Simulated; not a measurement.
# 1H-WS₂ bilayer: X-ray emission and the states behind it

1H-WS₂ bilayer, with a = 3.170 Å in the plane. Computed with r²SCAN (a plane-wave cutoff of 500 eV and 12 × 12 × 1 k-points). Each emission line was made from the density of states around the emitting atom, broadened by 0.8 eV (Gaussian, full width) and by the core hole's lifetime, without transition matrix elements; energies count from the valence-band top, not from the core level.

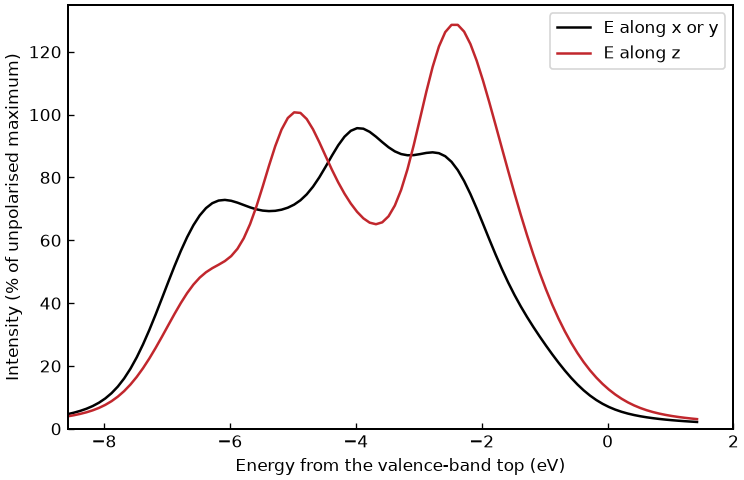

Peaks of over 60 % of a curve's maximum lie at −6.1, −4.0 and −2.8 eV with E along x or y; −5.0 and −2.5 eV with E along z. The S K-beta line shows p states of S, and light polarised along an axis picks the p orbitals that point along it. The difference between the curves is the anisotropy of these orbitals in the crystal.

Spin–orbit coupling is left out; with W it would split and shift some states.

Run time: 29 s on 2 threads of Arm Neoverse V1, shared host (SCF, states at listed k-points, fields at the nuclei and DOS, r2SCAN, WS2, 6 atoms, k-mesh 12×12×1, cutoff 500 eV).
